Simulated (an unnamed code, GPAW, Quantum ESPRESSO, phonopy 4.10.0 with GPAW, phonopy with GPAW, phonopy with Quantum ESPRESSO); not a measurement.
# WC (Fm-3m): bases and programs for finite displacements, part 2 of 2

Wanted: supercells of WC (Fm-3m) of one size, with several sources of forces.

Quantum ESPRESSO 7.5; DFT LDA, plane waves, GBRV ultrasoft pseudopotentials (first level; the others are named where they enter).

So far, highest frequency (cm⁻¹): step 5 (force constants by phonopy, Quantum ESPRESSO LDA (own cell)) 707.

## Step 7: From forces to phonons, GPAW LDA szp(dzp) (continued)

Level of this step: DFT LDA, scalar-relativistic, numerical atomic orbitals (szp(dzp)), GPAW PAW setups (phonopy 4.10.0 with GPAW).

Phonopy, no LO-TO term. Phonon branches along the path, in cm⁻¹:

| point | branch 1 | branch 2 | branch 3 | branch 4 | branch 5 | branch 6 |
| --- | --- | --- | --- | --- | --- | --- |
| Γ | 0 | 0 | 0 | 420 | 420 | 420 |
| X | -153 | 33 | 33 | 556 | 567 | 567 |
| U | -117 | 38 | 98 | 593 | 607 | 625 |
| jump to K | -117 | 38 | 98 | 593 | 607 | 625 |
| Γ | 0 | 0 | 0 | 420 | 420 | 420 |
| L | 28 | 28 | 153 | 645 | 645 | 732 |
| W | -91 | -91 | 118 | 609 | 612 | 612 |
| X | -153 | 33 | 33 | 556 | 567 | 567 |

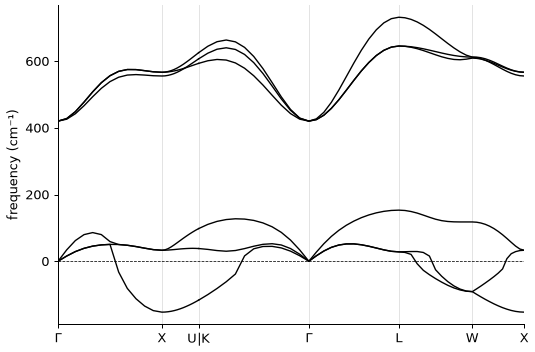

Phonon branches along the path.

The phonon density of states has structure finer than the step of the table below, so its rows give means over 100 cm⁻¹, whole bins alone (the curve runs from -161 to 762 cm⁻¹). Peaks (cm⁻¹: height): C 605.4: 0.0344; W -33.4: 0.00981, 42.1: 0.0327, 117.6: 0.0217.

Phonopy on the run's constants, 21x21x21 mesh, Gaussian sigma 6.6 cm-1. The phonon density of states by wavenumber; means over each step; values in 1/cm⁻¹/cell:

| wavenumber (cm⁻¹) | C | W |
| --- | --- | --- |
| -100 | 1.9e-4 | 0.00558 |
| 0 | 2.1e-4 | 0.0124 |
| 100 | 1.3e-4 | 0.0113 |
| 200 | 1.2e-7 | 1.9e-4 |
| 300 | 0 | 0 |
| 400 | 1.8e-4 | 9.3e-6 |
| 500 | 0.00274 | 5.6e-5 |
| 600 | 0.0227 | 4.4e-4 |
| 700 | 0.00386 | 2.3e-5 |

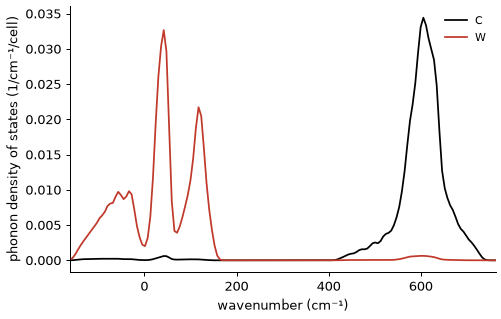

Phonon density of states, plotted against wavenumber.

The thermal lines of the log leave the imaginary modes out and are not taken as results.

The highest mode goes from 707 cm⁻¹ in the first level to 732 cm⁻¹ in the same cell.

## Step 8: Side by side: Quantum ESPRESSO LDA GBRV ultrasoft 45 (own cell) and GPAW LDA szp(dzp)

Modes are matched by rank at each shared wavevector, so modes of unlike symmetry can be paired where their order differs.

Worked out from the results:

| Property | Result |
| --- | --- |
| root-mean-square difference | 13.53 cm⁻¹ |
| largest difference | 24.86 cm⁻¹ |
| root-mean-square difference on the path | 10.7 cm⁻¹ |
| largest difference on the path | 40.4 cm⁻¹ |

The 12 of 15 modes that differ most. Frequencies side by side:

| q (reciprocal lattice) | mode | Quantum ESPRESSO LDA GBRV ultrasoft 45 (own cell) (cm⁻¹) | GPAW LDA szp(dzp) (cm⁻¹) |
| --- | --- | --- | --- |
| 0 0 0 | 4 | 432.6 | 420.2 |
| 0 0 0 | 5 | 432.6 | 420.2 |
| 0 0 0 | 6 | 432.6 | 420.2 |
| -0.5 0 0 | 1 | 47.26 | 28.13 |
| -0.5 0 0 | 2 | 47.26 | 28.13 |
| -0.5 0 0 | 3 | 138.6 | 153.2 |
| -0.5 0 0 | 4 | 632.9 | 645.4 |
| -0.5 0 0 | 5 | 632.9 | 645.4 |
| -0.5 0 0 | 6 | 706.8 | 731.7 |
| -0.5 -0.5 0 | 2 | 26.8 | 32.92 |
| -0.5 -0.5 0 | 5 | 554.1 | 566.7 |
| -0.5 -0.5 0 | 6 | 554.1 | 566.7 |

Lines: Quantum ESPRESSO LDA GBRV ultrasoft 45 (own cell). The phonon branches at the labelled points (cm⁻¹):

| point | branch 1 | branch 2 | branch 3 | branch 4 | branch 5 | branch 6 |
| --- | --- | --- | --- | --- | --- | --- |
| Γ | 0 | 0 | 0 | 432 | 432 | 432 |
| X | -152 | 27 | 27 | 552 | 554 | 554 |
| U | -118 | 46 | 91 | 581 | 597 | 608 |
| K | -118 | 46 | 91 | 581 | 597 | 608 |
| Γ | 0 | 0 | 0 | 432 | 432 | 432 |
| L | 47 | 47 | 139 | 633 | 633 | 707 |
| W | -94 | -94 | 118 | 592 | 600 | 600 |
| X | -152 | 27 | 27 | 552 | 554 | 554 |

The same for GPAW LDA szp(dzp):

(Unchanged from step 7.)

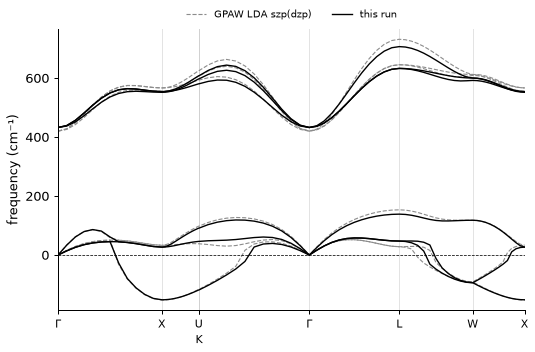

Phonon branches along the path; dashed: GPAW LDA szp(dzp).

Differences on the mesh leave out the acoustic modes at Γ and count each listed wavevector once.

The largest difference on the solved modes is 24.9 cm⁻¹, 3.5 % of the first level's highest frequency, between 707 and 732 cm⁻¹ as paired by rank; along the path, away from Γ and branch by branch, the interpolated bands part by up to 40 cm⁻¹.

## Step 9: All levels side by side

Results are set side by side.

No LO-TO term in any row. Ladder, by row:

| level | volume (Å³/atom) | highest (cm⁻¹) | mean of the real modes (cm⁻¹) | deepest imaginary point, path included (cm⁻¹; 0: none) | zero-point energy (eV/cell) | supercell |
| --- | --- | --- | --- | --- | --- | --- |
| Quantum ESPRESSO LDA GBRV ultrasoft 45 (own cell) | 10.13 | 706.8 | 376 | -151.9 | – | 2x2x2 |
| GPAW LDA szp(dzp) | 10.13 | 731.7 | 386.7 | -152.7 | – | 2x2x2 |

The highest mode spans 706.8 to 731.7 cm⁻¹ over the rows.

## Step 10: Outcome

- space group after relaxation: Fm-3m
- highest optical zone-centre mode (no LO-TO term) (first level): 432.6 cm⁻¹
- lowest mode on the q mesh (acoustic ones at the zone centre apart) (first level): -151.9 cm⁻¹
- highest frequency, Quantum ESPRESSO LDA GBRV ultrasoft 45 (own cell): 706.8 cm⁻¹
- highest frequency, GPAW LDA szp(dzp): 731.7 cm⁻¹

In words: In the first level's cell, GPAW LDA szp(dzp) misses Quantum ESPRESSO LDA GBRV ultrasoft 45 by 1.9 % of its highest frequency (root mean square). With Quantum ESPRESSO LDA, WC is unstable, with a mode at 152i cm⁻¹, and its spectrum reaches 707 cm⁻¹. Imaginary modes count as negative numbers here; near zero a small change of the force constants moves a frequency far, so these shares overstate differences in soft modes and another measure could rank the levels otherwise. Where modes are paired by rank, a crossing of modes can hide larger changes than these shares show. These are harmonic frequencies at zero temperature: anharmonic shifts and linewidths and thermal expansion are left out. Spin-orbit coupling is left out, which can matter for the heavy elements here. In a metal the frequencies hang on the k mesh and the smearing, most of all near Kohn anomalies. The unnamed code's run uses PAW files made for PBE under another functional. The q mesh stands for a supercell only 6.1 Å across, so branches between the solved wavevectors are rough. The structure comes from a database and need not be the phase that is stable at ambient conditions. The electrons are smeared by 0.1 eV in the forces, which acts like an electron temperature; in a metal or semimetal, modes can move by several per cent with it and with the k mesh.

Wall times in the study that this comes from, which may hold more runs than are used here (LDA, WC), on shared hosts:

| program | run | atoms | k-mesh | cutoff | basis | supercell | hardware | wall time |
| --- | --- | --- | --- | --- | --- | --- | --- | --- |
| unnamed code | SCF | 2 | 8×8×8 | 420 eV | – | – | 4 threads of Arm Neoverse V1 | 0.99 s |

[Hosts, paths, dates, database ids (printed as entryN), source tags and the programs' standing remarks are cut or masked in the printed files.]
